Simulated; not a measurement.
## HfB$_{2}$: molecular dynamics (part 1 of 2)

The run: molecular dynamics of HfB$_{2}$ (3 atoms in the cell). Method and program: DFT, PBE, PAW with the program's default frozen-core files, scalar-relativistic, no spin polarisation.

The structure derives from an entry of the Crystallography Open Database. It belongs to a series of runs on one base structure; here: 20 steps of 2.0 fs from 800 K. Figures and captions count atoms from 1; the log counts them from 0 in places.

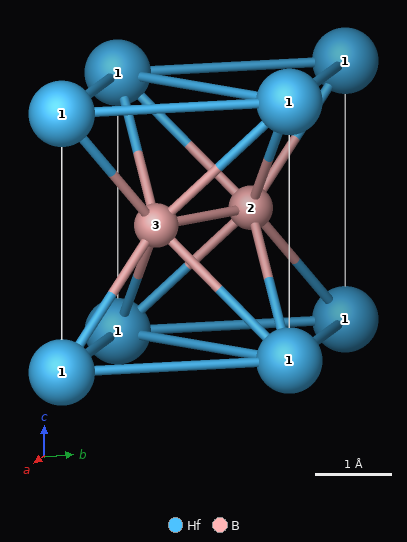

The structure as given in the input (ball-and-stick view of the cell of the calculation, seen slightly off an axis; atoms are numbered from 1 in the order of the input). An atom can appear more than once, as a periodic image.

### The input
```yaml
crystal:
  lattice:
    - [3.14, 0.0, 0.0]
    - [-1.57, 2.7193197679, 0.0]
    - [0.0, 0.0, 3.48]
  atoms:
    - { symbol: Hf, position: [0.0, 0.0, 0.0] }
    - { symbol: B, position: [0.3333333333, 0.6666666667, 0.5] }
    - { symbol: B, position: [0.6666666667, 0.3333333333, 0.5] }
kpoints:
  mp_grid: { grid: [7, 7, 6] }
scf:
  occupations: { method: fermi_dirac, width: 0.08 }
hamiltonian:
  xc: pbe
  pseudopotentials: { kind: paw }
output:
  forces: true
  stress: true
md:
  timestep: 2.0
  n_steps: 20
  ensemble: nve
  temperature: 800
  initial_velocities: maxwell_boltzmann
  seed: 609267
```

Hardware: 2 threads of Intel Xeon (Granite Rapids), 32 GiB of memory available, shared host.

Launched with:
```bash
dft run input.yaml --threads 2 --pin off --max-ram 6144MiB --backend cpu --events-out ev --progress --plain --runs-dir out
```

### Log
```
Warning: md: disabling space-group detection — thermal motion breaks the input geometry's symmetry, so no spatial operation reduces the k-mesh or symmetrises the density; time reversal is kept, so that k and −k are solved as one point where they differ and the mesh holds both, and exact exchange and, on two spinor components, a DFT+U term hold to it where the run has them: on two components no moment then forms, and a state that bears one, which a typed moment (crystal.atoms[].spin; refused beside efield: under a hybrid functional) reaches, can lie lower, under hf by electronvolts; crystal.symmetry.detect: false (a key that needs symmetry detection or time reversal refuses this as the deck is read) with time_reversal: false beside it drops time reversal too
Warning: output.stress: scf.convergence.dr2_threshold = 3e-9 eV (the default of an md: trajectory) is looser than the 3e-10 eV advised for a printed stress (1e-10 eV for each atom of the cell: 3). What an SCF threshold leaves in a stress goes as its square root, and in the free energy as the threshold itself, and one threshold admits the most on a small cell: of the crystals measured, under no hybrid functional and no lock of the moments, on runs that ended without the residual-converged pass, on stresses that held no estimate of that error, the worst erred by over 100 MPa in a component at 1e-7 eV an atom and by under 5 at 1e-10. Set scf.convergence.dr2_threshold to 3e-10 eV or tighter. The threshold is an SCF's pass mark: one that does not reach it within its budget of iterations ends unconverged, or closes short of it on a stop that the run arms, and scf.convergence.dr2_threshold's page says what that costs each kind of run
Engine: dft, x86_64-unknown-linux-gnu
Pseudopotentials: kind: paw
Pseudopotential: Hf, paw, valence charge 26, recommended cutoff 420 eV (normal), Hf.paw
Pseudopotential: B, paw, valence charge 3, recommended cutoff 420 eV (normal), B.paw
Functional definition: PBE
  parameter kappa = 0.804
  parameter beta = 0.06672455060314922
  exchange = pbe_x(kappa = kappa, mu = beta*pi^2/3)
  correlation = pbe_c(beta = beta)
Crystal: 3 atoms, lattice volume = 29.715 Å³
Basis set: ecut = 420 eV, 563 PW (Γ), exchange–correlation on 48×48×48 points (8 copies of the dense FFT grid, shifted against one another)
Bands: 20, of which v1, the nominal top of the filled ones, is band 16 counted from 1 (15 counted from 0)
Symmetry: 1 space group operations
k-points: 148 of 294 (time reversal used)
Non-local potential: Hf, projectors of the file, l = 0: 3, l = 1: 2, l = 2: 2, l = 3: 3
Non-local potential: B, projectors of the file, l = 0: 2, l = 1: 2, l = 2: 1
PAW form: soft (Blöchl's): semilocal exchange-correlation on the pseudo side does not see the compensation charge
PAW one-centre angular grid: Hf, 590 points (default); XC on 64 Gauss nodes
PAW one-centre angular grid: B, 110 points (default); XC on 64 Gauss nodes
Initial density: superposition of atomic densities (neutral atoms: chi_scale 0, normalization atom), corrected by the library's trained network
Initial wavefunctions: pseudopotential atomic-orbital guess
Functional: x = pbe(κ = 0.804, μ = 0.2195149727645171), c = pbe(β = 0.06672455060314922)
SCF iter   1: F=—  HF=-16036.211652 eV  |F-HF|=—  |Δ(HF+E_count)|=         —  Δρ=1.91e-3  dr2=1.51e-3  ethr=1.77e-3  ⟨swp⟩=3.9  Hψ=11329  notcnv=0
preconditioner: auto → none  [metal: Δε(μ)=0.169 eV  Ē_g=17.463 eV  σ=0.080 eV  W_gap=0.41  n_scr=8 (ndim 8)  ℏωp=37.3 eV  f_vac=0.000  D(μ)=0.36/eV (n_scr^D=0)  sad-step TF]
SCF iter   2: F=—  HF=-16036.211330 eV  |F-HF|=—  |Δ(HF+E_count)|=   3.22e-4  Δρ=1.12e-3  dr2=6.08e-4  ethr=4.71e-6  ⟨swp⟩=2.0  Hψ=5153  notcnv=0
SCF iter   3: F=—  HF=-16036.211234 eV  |F-HF|=—  |Δ(HF+E_count)|=   9.58e-5  Δρ=6.17e-4  dr2=1.82e-4  ethr=1.90e-6  ⟨swp⟩=2.0  Hψ=4741  notcnv=0
SCF iter   4: F=—  HF=-16036.211135 eV  |F-HF|=—  |Δ(HF+E_count)|=   9.86e-5  Δρ=8.30e-5  dr2=2.06e-6  ethr=5.67e-7  ⟨swp⟩=2.0  Hψ=5325  notcnv=0
SCF iter   5: F=—  HF=-16036.211150 eV  |F-HF|=—  |Δ(HF+E_count)|=   1.50e-5  Δρ=1.67e-5  dr2=6.63e-8  ethr=6.45e-9  ⟨swp⟩=2.0  Hψ=4743  notcnv=0
SCF iter   6: F=—  HF=-16036.211150 eV  |F-HF|=—  |Δ(HF+E_count)|=   5.76e-9  Δρ=4.32e-6  dr2=7.28e-9  ethr=2.07e-10  ⟨swp⟩=2.0  Hψ=4999  notcnv=0
SCF iter   7: F=-16036.211150 eV  HF=-16036.211150 eV  |F-HF|=3.64e-12  |Δ(HF+E_count)|=   2.43e-9  Δρ=4.39e-7  dr2=2.13e-11  ethr=9.37e-12  ⟨swp⟩=4.2  Hψ=10673  notcnv=0
SCF 1 converged in 7 iterations: F = -16036.211150 eV  dr2 = 2.13e-11
  greatest PAW one-centre occupation: 0.998 electrons in one spin orbital (limit 2), on the Hf atom at site 0 (counted from 0), in its partial waves of l = 0
md step     0: t =     0.00 fs  T =   800.0 K  F+E_penalty+E_count = -16036.21115014 eV  E_kin = 0.206816 eV  conserved = -16036.00433414 eV  P_inst = 2.5087 GPa  (7 SCF iters)
Initial density: handed on by an earlier stage of this run
Initial wavefunctions: those handed on with the density
iter 1 solved again at ethr=1.66e-5 eV; its pass at ethr=3.10e-3 eV (dr2=5.32e-3 eV) is discarded
SCF iter   1: F=—  HF=-16036.204504 eV  |F-HF|=—  |Δ(HF+E_count)|=         —  Δρ=3.86e-3  dr2=5.32e-3  ethr=1.66e-5  ⟨swp⟩=1.1  Hψ=14922  notcnv=0
preconditioner: auto → none  [metal: Δε(μ)=0.107 eV  Ē_g=17.466 eV  σ=0.080 eV  W_gap=0.30  n_scr=8 (ndim 8)  ℏωp=37.3 eV  f_vac=0.000  D(μ)=0.35/eV (n_scr^D=0)]
SCF iter   2: F=—  HF=-16036.202541 eV  |F-HF|=—  |Δ(HF+E_count)|=   1.96e-3  Δρ=1.27e-3  dr2=3.38e-4  ethr=1.66e-5  ⟨swp⟩=2.0  Hψ=3935  notcnv=0
SCF iter   3: F=—  HF=-16036.202448 eV  |F-HF|=—  |Δ(HF+E_count)|=   9.27e-5  Δρ=3.66e-4  dr2=2.53e-5  ethr=1.06e-6  ⟨swp⟩=2.0  Hψ=4835  notcnv=0
SCF iter   4: F=—  HF=-16036.202461 eV  |F-HF|=—  |Δ(HF+E_count)|=   1.21e-5  Δρ=1.31e-4  dr2=1.51e-6  ethr=7.90e-8  ⟨swp⟩=2.1  Hψ=5151  notcnv=0
SCF iter   5: F=—  HF=-16036.202461 eV  |F-HF|=—  |Δ(HF+E_count)|=   8.84e-7  Δρ=1.93e-5  dr2=6.81e-8  ethr=4.73e-9  ⟨swp⟩=2.1  Hψ=3649  notcnv=0
SCF iter   6: F=—  HF=-16036.202461 eV  |F-HF|=—  |Δ(HF+E_count)|=   3.12e-9  Δρ=7.07e-6  dr2=1.83e-8  ethr=2.13e-10  ⟨swp⟩=2.0  Hψ=5337  notcnv=0
SCF iter   7: F=-16036.202461 eV  HF=-16036.202461 eV  |F-HF|=2.11e-10  |Δ(HF+E_count)|=   6.85e-9  Δρ=2.03e-6  dr2=3.76e-10  ethr=9.37e-12  ⟨swp⟩=3.2  Hψ=12785  notcnv=0
SCF 2 converged in 7 iterations: F = -16036.202461 eV  dr2 = 3.76e-10
md step     1: t =     2.00 fs  T =   766.8 K  F+E_penalty+E_count = -16036.20246143 eV  E_kin = 0.198242 eV  conserved = -16036.00421942 eV  P_inst = 2.5706 GPa  (7 SCF iters)
[... from here on the SCF iterations and repeated set-up lines of each step are left out, up to the last step ...]
SCF 3 converged in 7 iterations: F = -16036.178306 eV  dr2 = 4.06e-10
md step     2: t =     4.00 fs  T =   674.7 K  F+E_penalty+E_count = -16036.17830626 eV  E_kin = 0.174431 eV  conserved = -16036.00387491 eV  P_inst = 2.7421 GPa  (7 SCF iters)
SCF 4 converged in 7 iterations: F = -16036.144135 eV  dr2 = 4.48e-10
md step     3: t =     6.00 fs  T =   544.4 K  F+E_penalty+E_count = -16036.14413456 eV  E_kin = 0.140739 eV  conserved = -16036.00339597 eV  P_inst = 2.9839 GPa  (7 SCF iters)
SCF 5 converged in 7 iterations: F = -16036.107450 eV  dr2 = 3.01e-10
md step     4: t =     8.00 fs  T =   404.3 K  F+E_penalty+E_count = -16036.10745009 eV  E_kin = 0.104512 eV  conserved = -16036.00293761 eV  P_inst = 3.2416 GPa  (7 SCF iters)
SCF 6 converged in 5 iterations: F = -16036.075435 eV  dr2 = 8.90e-10
md step     5: t =    10.00 fs  T =   281.6 K  F+E_penalty+E_count = -16036.07543523 eV  E_kin = 0.072795 eV  conserved = -16036.00264030 eV  P_inst = 3.4640 GPa  (5 SCF iters)
SCF 7 converged in 4 iterations: F = -16036.052786 eV  dr2 = 2.32e-10
md step     6: t =    12.00 fs  T =   194.3 K  F+E_penalty+E_count = -16036.05278569 eV  E_kin = 0.050219 eV  conserved = -16036.00256669 eV  P_inst = 3.6178 GPa  (4 SCF iters)
SCF 8 converged in 4 iterations: F = -16036.040737 eV  dr2 = 1.36e-10
md step     7: t =    14.00 fs  T =   147.2 K  F+E_penalty+E_count = -16036.04073725 eV  E_kin = 0.038061 eV  conserved = -16036.00267665 eV  P_inst = 3.6944 GPa  (4 SCF iters)
SCF 9 converged in 4 iterations: F = -16036.037647 eV  dr2 = 1.57e-10
md step     8: t =    16.00 fs  T =   134.5 K  F+E_penalty+E_count = -16036.03764659 eV  E_kin = 0.034783 eV  conserved = -16036.00286331 eV  P_inst = 3.7060 GPa  (4 SCF iters)
SCF 10 converged in 3 iterations: F = -16036.040600 eV  dr2 = 1.73e-9
md step     9: t =    18.00 fs  T =   145.4 K  F+E_penalty+E_count = -16036.04060046 eV  E_kin = 0.037579 eV  conserved = -16036.00302167 eV  P_inst = 3.6753 GPa  (3 SCF iters)
SCF 11 converged in 7 iterations: F = -16036.047036 eV  dr2 = 6.80e-11
md step    10: t =    20.00 fs  T =   170.0 K  F+E_penalty+E_count = -16036.04703566 eV  E_kin = 0.043936 eV  conserved = -16036.00309966 eV  P_inst = 3.6226 GPa  (7 SCF iters)
SCF 12 converged in 4 iterations: F = -16036.055601 eV  dr2 = 2.33e-9
md step    11: t =    22.00 fs  T =   203.1 K  F+E_penalty+E_count = -16036.05560092 eV  E_kin = 0.052499 eV  conserved = -16036.00310237 eV  P_inst = 3.5590 GPa  (4 SCF iters)
SCF 13 converged in 4 iterations: F = -16036.066173 eV  dr2 = 2.37e-10
md step    12: t =    24.00 fs  T =   244.1 K  F+E_penalty+E_count = -16036.06617263 eV  E_kin = 0.063115 eV  conserved = -16036.00305780 eV  P_inst = 3.4865 GPa  (4 SCF iters)
SCF 14 converged in 4 iterations: F = -16036.079428 eV  dr2 = 2.52e-10
md step    13: t =    26.00 fs  T =   295.6 K  F+E_penalty+E_count = -16036.07942775 eV  E_kin = 0.076425 eV  conserved = -16036.00300239 eV  P_inst = 3.4005 GPa  (4 SCF iters)
SCF 15 converged in 4 iterations: F = -16036.096226 eV  dr2 = 2.45e-10
md step    14: t =    28.00 fs  T =   360.7 K  F+E_penalty+E_count = -16036.09622566 eV  E_kin = 0.093243 eV  conserved = -16036.00298228 eV  P_inst = 3.2926 GPa  (4 SCF iters)
SCF 16 converged in 3 iterations: F = -16036.116855 eV  dr2 = 1.75e-9
md step    15: t =    30.00 fs  T =   440.3 K  F+E_penalty+E_count = -16036.11685536 eV  E_kin = 0.113814 eV  conserved = -16036.00304161 eV  P_inst = 3.1580 GPa  (3 SCF iters)
SCF 17 converged in 3 iterations: F = -16036.140336 eV  dr2 = 1.66e-9
md step    16: t =    32.00 fs  T =   530.5 K  F+E_penalty+E_count = -16036.14033559 eV  E_kin = 0.137133 eV  conserved = -16036.00320224 eV  P_inst = 3.0019 GPa  (3 SCF iters)
SCF 18 converged in 3 iterations: F = -16036.164072 eV  dr2 = 2.36e-9
md step    17: t =    34.00 fs  T =   621.3 K  F+E_penalty+E_count = -16036.16407196 eV  E_kin = 0.160621 eV  conserved = -16036.00345113 eV  P_inst = 2.8412 GPa  (3 SCF iters)
SCF 19 converged in 4 iterations: F = -16036.184080 eV  dr2 = 3.76e-10
md step    18: t =    36.00 fs  T =   697.6 K  F+E_penalty+E_count = -16036.18407971 eV  E_kin = 0.180342 eV  conserved = -16036.00373769 eV  P_inst = 2.7040 GPa  (4 SCF iters)
SCF 20 converged in 3 iterations: F = -16036.195820 eV  dr2 = 2.84e-9
md step    19: t =    38.00 fs  T =   742.1 K  F+E_penalty+E_count = -16036.19581994 eV  E_kin = 0.191844 eV  conserved = -16036.00397624 eV  P_inst = 2.6235 GPa  (3 SCF iters)
iter 1 solved again at ethr=1.45e-5 eV; its pass at ethr=3.10e-3 eV (dr2=4.62e-3 eV) is discarded
SCF iter   1: F=—  HF=-16036.197274 eV  |F-HF|=—  |Δ(HF+E_count)|=         —  Δρ=3.58e-3  dr2=4.60e-3  ethr=1.45e-5  ⟨swp⟩=1.1  Hψ=15025  notcnv=0
preconditioner: auto → none  [metal: Δε(μ)=0.062 eV  Ē_g=17.466 eV  σ=0.080 eV  W_gap=0.19  n_scr=8 (ndim 8)  ℏωp=37.3 eV  f_vac=0.000  D(μ)=0.35/eV (n_scr^D=0)]
SCF iter   2: F=—  HF=-16036.195594 eV  |F-HF|=—  |Δ(HF+E_count)|=   1.68e-3  Δρ=1.20e-3  dr2=2.99e-4  ethr=1.44e-5  ⟨swp⟩=2.0  Hψ=3945  notcnv=0
SCF iter   3: F=—  HF=-16036.195513 eV  |F-HF|=—  |Δ(HF+E_count)|=   8.06e-5  Δρ=3.57e-4  dr2=2.38e-5  ethr=9.34e-7  ⟨swp⟩=2.1  Hψ=5088  notcnv=0
SCF iter   4: F=—  HF=-16036.195526 eV  |F-HF|=—  |Δ(HF+E_count)|=   1.28e-5  Δρ=1.27e-4  dr2=1.46e-6  ethr=7.43e-8  ⟨swp⟩=2.1  Hψ=4939  notcnv=0
SCF iter   5: F=—  HF=-16036.195526 eV  |F-HF|=—  |Δ(HF+E_count)|=   9.04e-8  Δρ=2.91e-5  dr2=2.72e-7  ethr=4.57e-9  ⟨swp⟩=2.0  Hψ=4740  notcnv=0
SCF iter   6: F=—  HF=-16036.195526 eV  |F-HF|=—  |Δ(HF+E_count)|=   1.00e-7  Δρ=8.55e-6  dr2=1.47e-8  ethr=8.49e-10  ⟨swp⟩=2.0  Hψ=5323  notcnv=0
SCF iter   7: F=-16036.195526 eV  HF=-16036.195526 eV  |F-HF|=3.38e-10  |Δ(HF+E_count)|=   1.96e-9  Δρ=2.35e-6  dr2=4.42e-10  ethr=9.37e-12  ⟨swp⟩=4.5  Hψ=11113  notcnv=0
SCF 21 converged in 7 iterations: F = -16036.195526 eV  dr2 = 4.42e-10
md step    20: t =    40.00 fs  T =   740.5 K  F+E_penalty+E_count = -16036.19552597 eV  E_kin = 0.191443 eV  conserved = -16036.00408341 eV  P_inst = 2.6278 GPa  (7 SCF iters)
```

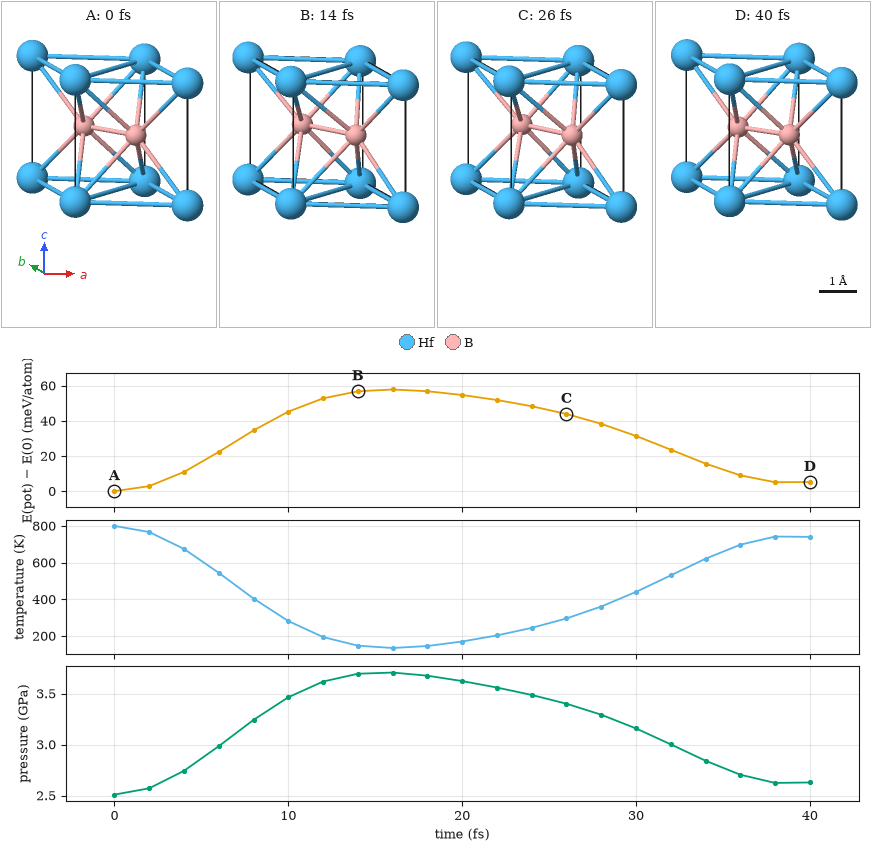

Frames of the molecular dynamics (ball-and-stick, simulation cell, seen slightly off an axis) above the curves, on which the letters mark them. The trajectory kept here has 21 frames over 40 fs. The temperature starts at 800 K, ranges from 135 to 800 K and averages 459 K over the second half. The potential energy ends 5.2 meV/atom above its first value. The conserved quantity stays within 0.59 meV/atom. With the common drift removed, the root-mean-square displacement is 0.03 Å.

```
SCF converged after 7 iterations
Free energy (F): -16036.195526 eV
Harris-Foulkes:  -16036.195526 eV  (|F-HF|=3.38e-10)
Internal energy: -16036.188082 eV  (E = F + TS)
E sigma→0 (E₀):  -16036.191804 eV
Entropy (-TS):   -0.007444 eV (-2.481 meV/atom)
Fermi energy:    20.345585 eV
--- Per-component energies (eV) ---
  E_band       = 128.625355
  E_kinetic    = 526.034624
  E_local      = -5276.957826  (includes V_loc(G=0)·N_el)
  E_nonlocal   = -1221.787077
  E_hartree    = 2515.700319
  E_xc         = -367.050603
  E_vxc        = -346.350339  (∫ρ·V_xc dr)
  E_paw        = -7085.463716  (= ΣΔE_a)
  E_vpaw       = 1416.285020  (= ΣTr[D̂ρ^β])
  E_aug_tail   = -0.000007  (compensation charges beyond the density's cutoff)
  E_ewald      = -5126.663796
  E_smearing   = -0.007444  (= −TS)
  E_closure    = 0.000000  (closes the sum)
  Σ components = -16036.195526   (vs F -16036.195526, Δ=0.00e0)
--- Forces (eV/Å), atoms counted from 1 ---
  atom   1  Hf    -0.20827847    -0.23425773    -0.36347579
  atom   2  B     -0.05921028    -0.07362153     0.41666774
  atom   3  B      0.26750226     0.30789285    -0.05318548
  max |Σ_I F_I| component: 1.36e-5 eV/Å
```

The run behind this (3 atoms in its input) took 39 s (wall time) on 2 threads of Intel Xeon 6975P-C (Granite Rapids). The machine was shared, so the time is rough. The program was a development build.
